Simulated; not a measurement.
# Collinear magnetic orders of NbSeS

A self-consistent run ends on one state, which hangs on the start. Several orders of NbSeS are therefore started and their energies compared.

Method: PBEsol with U = 1.2 eV on Nb d; plane-wave spin-polarised DFT, collinear, default PAW files, self-consistent single point.

## (1) The structure

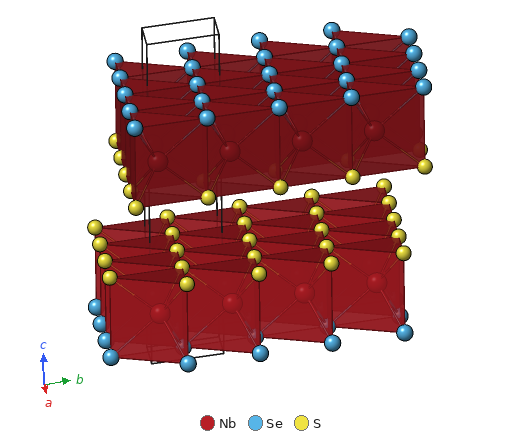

The starting structure, seen slightly off an axis (niobium red, selenium blue, sulfur yellow). 3×3×1 cells are drawn. Some periodic images of atoms are drawn too.

## (2) Run 1 (ferro ++)

The density is converged from the given moments; the state reached depends on that start.

All moments start parallel, the simplest order.

The input, input.yaml:

```yaml
crystal:
  lattice:
    - [3.4361570108, 0.0, 0.0]
    - [-1.7180785054, 2.9757992628, 0.0]
    - [0.0, 0.0, 12.94862171]
  atoms:
    - { symbol: Nb, position: [0.0, 0.0, 0.26190747], spin: 1.0 }
    - { symbol: Nb, position: [0.0, 0.0, 0.73809253], spin: 1.0 }
    - { symbol: Se, position: [0.33333333, 0.66666667, 0.87092198] }
    - { symbol: Se, position: [0.66666667, 0.33333333, 0.12907802] }
    - { symbol: S, position: [0.66666667, 0.33333333, 0.37843155] }
    - { symbol: S, position: [0.33333333, 0.66666667, 0.62156845] }
magnetization:
  spin_polarized: true
kpoints:
  mp_grid: { grid: [10, 10, 4] }
hamiltonian:
  xc: pbesol
  hubbard:
    sites: [{ species: Nb, l: d, u_eff: 1.2 }]
    projectors: ortho-atomic
scf:
  occupations: { method: fermi_dirac, width: 0.1 }
checkpoint:
  write: ground.run
  compress: false
  write_wavefunctions: false
  write_every: 100000
```

The run is started by

```sh
> dft run input.yaml --threads 4 --pin off --max-ram 8192MiB --backend cpu --events-out ev --progress --plain --runs-dir out
```

Numbers of over 12 decimals in the logs are rounded to 6 here.

The log of the run:

```text
Engine: dft, aarch64-unknown-linux-gnu
Pseudopotentials: kind: paw
Pseudopotential: Nb, paw, valence charge 13, recommended cutoff 420 eV (normal), Nb.paw
Pseudopotential: Se, paw, valence charge 16, recommended cutoff 420 eV (normal), Se.paw
Pseudopotential: S, paw, valence charge 6, recommended cutoff 420 eV (normal), S.paw
Functional definition: PBEsol
  exchange = pbesol_x
  correlation = pbesol_c
Crystal: 6 atoms, lattice volume = 132.404 Å³
Basis set: ecut = 420 eV, 2575 PW (Γ)
Bands: 44, of which v1, the nominal top of the filled ones, is band 35 counted from 1 (34 counted from 0)
Symmetry: 12 space group operations
Space group: P-3m1 (ITA 164), of the structure as read, at distance tolerance 5.1e-5 Å
Magnetic group: BNS 164.85 (UNI 1315), of the structure as read, at distance tolerance 5.1e-5 Å
k-points: 50 of 400
Non-local potential: Nb, projectors of the file, l = 0: 3, l = 1: 2, l = 2: 2, l = 3: 1
Non-local potential: Se, projectors of the file, l = 0: 2, l = 1: 2, l = 2: 3, l = 3: 1
Non-local potential: S, projectors of the file, l = 0: 2, l = 1: 2, l = 2: 2
PAW form: soft (Blöchl's): semilocal exchange-correlation on the pseudo side does not see the compensation charge
PAW frozen core: Nb, regenerated for the run's functional, and the local potential with it (the file was generated under x = pbe(κ = 0.804, μ = 0.219515), c = pbe(β = 0.066725))
PAW frozen core: Se, regenerated for the run's functional, and the local potential with it (the file was generated under x = pbe(κ = 0.804, μ = 0.219515), c = pbe(β = 0.066725))
PAW frozen core: S, regenerated for the run's functional, and the local potential with it (the file was generated under x = pbe(κ = 0.804, μ = 0.219515), c = pbe(β = 0.066725))
PAW one-centre angular grid: Nb, 590 points (default); XC on 64 Gauss nodes
PAW one-centre angular grid: Se, 590 points (default); XC on 64 Gauss nodes
PAW one-centre angular grid: S, 110 points (default); XC on 64 Gauss nodes
Initial density: superposition of atomic densities (chi_scale 0.1, normalization cell, long waves kept whole (reshape's long-wave potential 1.14 eV rms))
Starting moments: Σ|m| = 2 μB on 2 of 6 sites
Initial wavefunctions: pseudopotential atomic-orbital guess
Functional: x = pbesol(κ = 0.804, μ = 0.123457), c = pbesol(β = 0.046)
SCF iter   1: F=—  HF=-21616.963474 eV  |F-HF|=—  |Δ(HF+E_count)|=         —  Δρ=3.77e-2 (↑3.77e-2 ↓3.54e-2)  dr2=5.00e1  dr2_m=4.20e-1  M=0.802 μB ∫|m|=1.029 μB  β_m=0.30  ethr=3.10e-3  ⟨swp⟩=6.4  Hψ=17990  notcnv=0
preconditioner: auto → Kerker (q_TF=auto, 2.453 Å⁻¹)  [metal: Δε(μ)=0.022 eV  Ē_g=8.222 eV  σ=0.100 eV  W_gap=0.05  n_scr=40 (ndim 8)  ℏωp=18.8 eV  f_vac=0.022  D(μ)=3.75/eV (n_scr^D=26)]
spin=Collinear: Kerker preconditioning applied to the charge; magnetization (m = ρ↑ − ρ↓) channel mixes plain (no charge-response kernel on spin).
SCF iter   2: F=—  HF=-21615.011644 eV  |F-HF|=—  |Δ(HF+E_count)|=    1.95e0  Δρ=2.80e-2 (↑2.80e-2 ↓2.46e-2)  dr2=2.77e1  dr2_m=2.09e-1  M=0.890 μB ∫|m|=1.062 μB  β_m=0.30  ethr=3.10e-3  ⟨swp⟩=2.5  Hψ=6434  notcnv=0  defer=87
SCF iter   3: F=—  HF=-21612.639101 eV  |F-HF|=—  |Δ(HF+E_count)|=    2.37e0  Δρ=1.38e-2 (↑1.38e-2 ↓1.35e-2)  dr2=2.15e0  dr2_m=9.13e-2  M=1.007 μB ∫|m|=1.193 μB  β_m=0.30  ethr=3.10e-3  ⟨swp⟩=3.4  Hψ=7810  notcnv=0  defer=91
SCF iter   4: F=—  HF=-21612.382594 eV  |F-HF|=—  |Δ(HF+E_count)|=   2.57e-1  Δρ=1.05e-2 (↑8.81e-3 ↓1.05e-2)  dr2=1.00e0  dr2_m=4.65e-2  M=1.027 μB ∫|m|=1.201 μB  β_m=0.30  ethr=3.07e-3  ⟨swp⟩=2.0  Hψ=5854  notcnv=0  defer=149
SCF iter   5: F=—  HF=-21612.245899 eV  |F-HF|=—  |Δ(HF+E_count)|=   1.37e-1  Δρ=6.43e-3 (↑5.77e-3 ↓6.43e-3)  dr2=3.10e-1  dr2_m=2.42e-2  M=1.052 μB ∫|m|=1.212 μB  β_m=0.30  ethr=1.43e-3  ⟨swp⟩=2.1  Hψ=6178  notcnv=0  defer=149
SCF iter   6: F=—  HF=-21612.210383 eV  |F-HF|=—  |Δ(HF+E_count)|=   3.55e-2  Δρ=4.99e-3 (↑4.99e-3 ↓4.53e-3)  dr2=1.58e-1  dr2_m=1.33e-2  M=1.068 μB ∫|m|=1.215 μB  β_m=0.30  ethr=4.43e-4  ⟨swp⟩=1.0  Hψ=4251  notcnv=0  defer=149
Mixer restart at iter 6: flushing history
spin-set hold released at iteration 6 (site moments contracting): the magnetisation degrees of freedom join the quasi-Newton model from the next iteration; the mixer history was flushed
SCF iter   7: F=—  HF=-21612.208911 eV  |F-HF|=—  |Δ(HF+E_count)|=   1.47e-3  Δρ=3.77e-3 (↑3.77e-3 ↓3.50e-3)  dr2=1.20e-1  dr2_m=7.08e-3  M=1.081 μB ∫|m|=1.221 μB  β_m=0.65  ethr=2.26e-4  ⟨swp⟩=1.0  Hψ=4259  notcnv=0  defer=149
SCF iter   8: F=—  HF=-21612.211120 eV  |F-HF|=—  |Δ(HF+E_count)|=   2.21e-3  Δρ=8.26e-4 (↑8.07e-4 ↓8.26e-4)  dr2=4.83e-2  dr2_m=2.29e-4  M=1.149 μB ∫|m|=1.258 μB  β_m=0.81  ethr=1.71e-4  ⟨swp⟩=2.5  Hψ=6324  notcnv=0  defer=149
SCF iter   9: F=—  HF=-21612.211489 eV  |F-HF|=—  |Δ(HF+E_count)|=   3.68e-4  Δρ=6.29e-4 (↑5.71e-4 ↓6.29e-4)  dr2=2.42e-2  dr2_m=1.57e-4  M=1.182 μB ∫|m|=1.289 μB  β_m=0.91  ethr=6.90e-5  ⟨swp⟩=1.0  Hψ=4279  notcnv=0  defer=149
[...]
SCF iter  11: F=—  HF=-21612.210841 eV  |F-HF|=—  |Δ(HF+E_count)|=   5.57e-4  Δρ=1.82e-4 (↑1.33e-4 ↓1.82e-4)  dr2=1.70e-4  dr2_m=1.37e-5  M=1.258 μB ∫|m|=1.379 μB  β_m=0.87  ethr=3.45e-6  ⟨swp⟩=2.0  Hψ=7549  notcnv=0  defer=144
SCF iter  12: F=—  HF=-21612.210936 eV  |F-HF|=—  |Δ(HF+E_count)|=   9.53e-5  Δρ=7.00e-5 (↑7.00e-5 ↓6.45e-5)  dr2=1.90e-5  dr2_m=3.92e-6  M=1.265 μB ∫|m|=1.391 μB  β_m=0.94  ethr=2.43e-7  ⟨swp⟩=2.0  Hψ=5704  notcnv=0  defer=139
SCF iter  13: F=—  HF=-21612.210960 eV  |F-HF|=—  |Δ(HF+E_count)|=   2.36e-5  Δρ=4.44e-5 (↑3.52e-5 ↓4.44e-5)  dr2=8.13e-6  dr2_m=1.62e-6  M=1.271 μB ∫|m|=1.399 μB  β_m=0.97  ethr=2.71e-8  ⟨swp⟩=2.0  Hψ=5962  notcnv=0  defer=139
SCF iter  14: F=—  HF=-21612.210971 eV  |F-HF|=—  |Δ(HF+E_count)|=   1.05e-5  Δρ=2.36e-5 (↑1.78e-5 ↓2.36e-5)  dr2=1.72e-6  dr2_m=4.42e-7  M=1.278 μB ∫|m|=1.408 μB  β_m=0.98  ethr=1.16e-8  ⟨swp⟩=2.0  Hψ=6559  notcnv=0  defer=139
SCF iter  15: F=—  HF=-21612.210974 eV  |F-HF|=—  |Δ(HF+E_count)|=   3.15e-6  Δρ=7.72e-6 (↑7.72e-6 ↓6.52e-6)  dr2=2.84e-7  dr2_m=4.25e-8  M=1.283 μB ∫|m|=1.414 μB  β_m=0.99  ethr=2.46e-9  ⟨swp⟩=2.0  Hψ=7896  notcnv=0  defer=138
iter 16 did not close the SCF: its close was put off for a magnetic moment that had not settled (scf_convergence_deferred on its scf_iter line)
SCF iter  16: F=-21612.210974 eV  HF=-21612.210974 eV  |F-HF|=7.52e-9  |Δ(HF+E_count)|=   3.04e-7  Δρ=3.52e-6 (↑3.38e-6 ↓3.52e-6)  dr2=4.88e-8  dr2_m=1.12e-8  M=1.284 μB ∫|m|=1.416 μB  β_m=1.00  ethr=1.43e-10  ⟨swp⟩=3.0  Hψ=9488  notcnv=0
iter 17 did not close the SCF: its close was put off for a magnetic moment that had not settled (scf_convergence_deferred on its scf_iter line)
SCF iter  17: F=-21612.210974 eV  HF=-21612.210974 eV  |F-HF|=6.40e-9  |Δ(HF+E_count)|=   8.48e-8  Δρ=1.37e-6 (↑1.37e-6 ↓8.61e-7)  dr2=1.60e-8  dr2_m=6.07e-10  M=1.285 μB ∫|m|=1.417 μB  β_m=1.00  ethr=6.97e-11  ⟨swp⟩=1.0  Hψ=12653  notcnv=0
SCF iter  18: F=-21612.210974 eV  HF=-21612.210974 eV  |F-HF|=2.33e-10  |Δ(HF+E_count)|=   4.50e-9  Δρ=4.97e-7 (↑4.45e-7 ↓4.97e-7)  dr2=1.44e-9  dr2_m=1.09e-10  M=1.285 μB ∫|m|=1.417 μB  ethr=2.29e-11  ⟨swp⟩=1.0  Hψ=10408  notcnv=0
SCF 1 converged in 18 iterations: F = -21612.210974 eV  dr2 = 1.44e-9
  greatest PAW one-centre occupation: 1.000 electrons in one spin orbital (limit 2), on the Se atom at site 3 (counted from 0), in its partial waves of l = 2
SCF converged after 18 iterations
Magnetization: 1.2853 μB (35.6427 up, 34.3573 down)
Absolute magnetization: 1.4154 μB (∫|ρ↑−ρ↓|, with the PAW one-centre terms)
Spin contamination: 0.0176 ħ² per cell (⟨S²⟩ above its minimum at these occupations)
Per-site moments (μB) at R_I (Å): [(0.362566, 1.028134), (0.362566, 1.028134), (-0.012819, 1.083076), (-0.012819, 1.083076), (0.015678, 1.028134), (0.015678, 1.028134)]
Free energy (F): -21612.210974 eV
Harris-Foulkes:  -21612.210974 eV  (|F-HF|=2.33e-10)
Internal energy: -21612.102346 eV  (E = F + TS)
E sigma→0 (E₀):  -21612.156660 eV
Entropy (-TS):   -0.108628 eV (-18.105 meV/atom)
Fermi energy:    9.102279 eV
--- Per-component energies (eV) ---
  E_band       = -1070.294616
  E_kinetic    = 1234.474929
  E_local      = -9376.413565  (includes V_loc(G=0)·N_el)
  E_nonlocal   = -887.306466
  E_hartree    = 4271.289647
  E_xc         = -746.500041
  E_vxc        = -794.071321  (∫ρ·V_xc dr)
  E_hubbard    = 2.820128  (on-site DFT+U / exact-exchange correction)
  E_vhub       = 0.753438  (the Hubbard potential's part of the band-sum identity)
  E_paw        = -10938.475675  (= ΣΔE_a)
  E_vpaw       = 209.690970  (= ΣTr[D̂ρ^β])
  E_aug_tail   = -0.001164  (compensation charges beyond the density's cutoff)
  E_ewald      = -5174.508357
  E_core_change = 2.518217  (= ΣΔE_core)
  E_smearing   = -0.108628  (= −TS)
  E_closure    = -0.000000  (closes the sum)
  Σ components = -21612.210974   (vs F -21612.210974, Δ=0.00e0)
Occupation matrices written to <dir>
```

Wall time 11 s (4 threads of Arm Neoverse V2, shared host); peak memory 0.82 GiB; 40 s of CPU time.

Site moment by atom:

| atom | site moment (μB) |
| --- | --- |
| Nb1 | 0.363 |
| Nb2 | 0.363 |
| Se3 | -0.013 |
| Se4 | -0.013 |
| S5 | 0.016 |
| S6 | 0.016 |

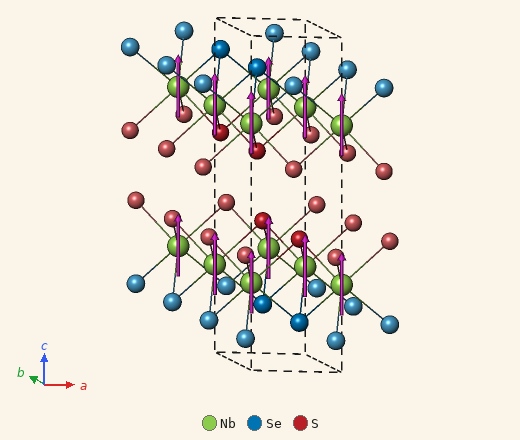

Site moment as arrows, the longest 0.363 μB. Up and down stand for the sign. Arrows give size and sign along the axis of quantisation, drawn up and down the page. 1×2×1 cells are drawn. Some periodic images of atoms are drawn too.

The run ends ferromagnetic, with moments up to 0.363 μB.

## (3) Order 2, typed as antiferro q=(0,1/2,0) +−+−

Wavevectors q are in fractions of the reciprocal vectors of the first cell as typed.

Opposed moments come next; the k mesh has the same density, so that energies compare.

To compare like with like, the orbital state of the lowest run so far is carried over.

The cell is doubled to 12 atoms to hold this order.

The input, input.yaml:

```yaml
crystal:
  lattice:
    - [3.4361570108, 0.0, 0.0]
    - [-3.4361570108, 5.9515985256, 0.0]
    - [0.0, 0.0, 12.94862171]
  atoms:
    - { symbol: Nb, position: [0.0, 0.0, 0.26190747], spin: 1.0 }
    - { symbol: Nb, position: [0.0, 0.5, 0.26190747], spin: -1.0 }
    - { symbol: Nb, position: [0.0, 0.0, 0.73809253], spin: 1.0 }
    - { symbol: Nb, position: [0.0, 0.5, 0.73809253], spin: -1.0 }
    - { symbol: Se, position: [0.33333333, 0.333333335, 0.87092198] }
    - { symbol: Se, position: [0.33333333, 0.833333335, 0.87092198] }
    - { symbol: Se, position: [0.66666667, 0.166666665, 0.12907802] }
    - { symbol: Se, position: [0.66666667, 0.666666665, 0.12907802] }
    - { symbol: S, position: [0.66666667, 0.166666665, 0.37843155] }
    - { symbol: S, position: [0.66666667, 0.666666665, 0.37843155] }
    - { symbol: S, position: [0.33333333, 0.333333335, 0.62156845] }
    - { symbol: S, position: [0.33333333, 0.833333335, 0.62156845] }
magnetization:
  spin_polarized: true
kpoints:
  mp_grid: { grid: [10, 5, 4] }
hamiltonian:
  xc: pbesol
  hubbard:
    occupation_matrices:
      a0_more:
        matrix:
          - [0.5027, 0.0, 0.0, 0.0, 0.0]
          - [0.0, 0.4363, 0.0, 0.0, 0.0083]
          - [0.0, 0.0, 0.4363, 0.0083, 0.0]
          - [0.0, 0.0, 0.0083, 0.4871, 0.0]
          - [0.0, 0.0083, 0.0, 0.0, 0.4871]
      a0_less:
        matrix:
          - [0.2529, 0.0, 0.0, 0.0, 0.0]
          - [0.0, 0.417, 0.0, 0.0, 0.0009]
          - [0.0, 0.0, 0.417, 0.0009, 0.0]
          - [0.0, 0.0, 0.0009, 0.3179, 0.0]
          - [0.0, 0.0009, 0.0, 0.0, 0.3179]
      a1_more:
        matrix:
          - [0.5027, 0.0, 0.0, 0.0, 0.0]
          - [0.0, 0.4363, 0.0, 0.0, 0.0083]
          - [0.0, 0.0, 0.4363, 0.0083, 0.0]
          - [0.0, 0.0, 0.0083, 0.4871, 0.0]
          - [0.0, 0.0083, 0.0, 0.0, 0.4871]
      a1_less:
        matrix:
          - [0.2529, 0.0, 0.0, 0.0, 0.0]
          - [0.0, 0.417, 0.0, 0.0, 0.0009]
          - [0.0, 0.0, 0.417, 0.0009, 0.0]
          - [0.0, 0.0, 0.0009, 0.3179, 0.0]
          - [0.0, 0.0009, 0.0, 0.0, 0.3179]
    sites:
      - { site: 0, l: d, u_eff: 1.2, starting_ns: [{ spin: up, occupation_matrix: a0_more }, { spin: down, occupation_matrix: a0_less }] }
      - { site: 1, l: d, u_eff: 1.2, starting_ns: [{ spin: up, occupation_matrix: a0_less }, { spin: down, occupation_matrix: a0_more }] }
      - { site: 2, l: d, u_eff: 1.2, starting_ns: [{ spin: up, occupation_matrix: a1_more }, { spin: down, occupation_matrix: a1_less }] }
      - { site: 3, l: d, u_eff: 1.2, starting_ns: [{ spin: up, occupation_matrix: a1_less }, { spin: down, occupation_matrix: a1_more }] }
    projectors: ortho-atomic
scf:
  occupations: { method: fermi_dirac, width: 0.1 }
  lower_state_search: "off"
checkpoint:
  write: ground.run
  compress: false
  write_wavefunctions: false
  write_every: 100000
```

The log of the run:

```text
[...]
Crystal: 12 atoms, lattice volume = 264.807 Å³
Basis set: ecut = 420 eV, 5203 PW (Γ)
Bands: 87, of which v1, the nominal top of the filled ones, is band 70 counted from 1 (69 counted from 0)
Symmetry: 4 space group operations
[...]
k-points: 66 of 200
[...]
Starting moments: Σ|m| = 4 μB on 4 of 12 sites
Starting magnetic order: antiferromagnet; a translation exchanges its spin sublattices: spin-degenerate at every k-point
[...]
SCF iter   1: F=—  HF=-43233.993908 eV  |F-HF|=—  |Δ(HF+E_count)|=         —  Δρ=3.70e-2 (↑3.70e-2 ↓3.70e-2)  dr2=1.04e2  dr2_m=8.78e-1  M=0.000 μB ∫|m|=1.790 μB  β_m=0.30  ethr=3.10e-3  ⟨swp⟩=5.8  Hψ=22345  notcnv=0  defer=12
[...]
SCF iter  22: F=-43224.388570 eV  HF=-43224.388570 eV  |F-HF|=1.31e-10  |Δ(HF+E_count)|=   1.68e-9  Δρ=1.69e-7 (↑1.69e-7 ↓1.69e-7)  dr2=3.85e-10  dr2_m=5.00e-11  M=0.000 μB ∫|m|=0.000 μB  ethr=1.34e-12  ⟨swp⟩=1.4  Hψ=15825  notcnv=0
WARN: the starting moments were not kept: the SCF closed with an absolute magnetisation of 7.8e-5 μB, where they sum to 4 μB in size (4 sites). That is at most 0.1 of that sum. Measured as dr2_m measures the in/out step, that magnetisation stands 2.9e-10 eV from none, at or under the dr2_threshold of 1.0e-7 eV: it is no larger than a step whose dr2_m would equal this threshold. The system may hold no moment; this SCF [...]
SCF 1 converged in 22 iterations: F = -43224.388570 eV  dr2 = 3.85e-10
[...]
SCF converged after 22 iterations
Magnetization: 0.0000 μB (70.0000 up, 70.0000 down)
Absolute magnetization: 0.0001 μB (∫|ρ↑−ρ↓|, with the PAW one-centre terms)
[...]
Per-site moments (μB) at R_I (Å): [(6.548280584492211e-6, 1.028134), (-6.548280584492213e-6, 1.028134), (6.5482805844783664e-6, 1.028134), (-6.548280584478366e-6, 1.028134), (1.1697674628740253e-6, 1.083076), (-1.169767462874025e-6, 1.083076), (-1.1697674628123306e-6, 1.083076), (1.1697674628123304e-6, 1.083076), (-7.459401986371347e-7, 1.028134), (7.459401986371347e-7, 1.028134), (7.459401986240108e-7, 1.028134), (-7.459401986240108e-7, 1.028134)]
Free energy (F): -43224.388570 eV
[...]
Internal energy: -43224.059847 eV  (E = F + TS)
E sigma→0 (E₀):  -43224.224208 eV
Entropy (-TS):   -0.328723 eV (-27.394 meV/atom)
Fermi energy:    9.031557 eV
[...]
--- Specified on-site occupations, and those of the state reported ---
  electrons in the specified blocks: 16.2888 specified, 16.3307 found
  site 0 (l=d) ↓: largest change of an orbital's occupation 0.1311; electrons 1.7227 specified, 2.0413 found; spectral distance 0.1775
  site 1 (l=d) ↑: largest change of an orbital's occupation 0.1311; electrons 1.7227 specified, 2.0413 found; spectral distance 0.1775
[...]
Occupation matrices written to <dir>
```

Run time: 42 s. Hardware: 4 threads; peak memory 2.5 GiB; 2.7 min of CPU time.

The site moment vanishes on all atoms.

The run ends non-magnetic by the rule used here (no moment over 0.15 μB; the largest is 0.000), 2.78 meV an atom above the first run in free energy.

[end of part 1 of 2]

[Logs and program files are shortened in this print: banners, set-up blocks, solver, clock and traceback lines can be left out without a mark of their own.]

[Logs are printed without paths, hosts, clocks, repeated set-up lines and the standing remarks that a program may print on its own settings, such as how far it seeks lower states.]

[Hosts, paths, dates, database ids (printed as entryN), source tags and the programs' standing remarks are cut or masked in the printed files.]

[Where a cell is said to come from a database of computed structures, the database is the Materials Project.]
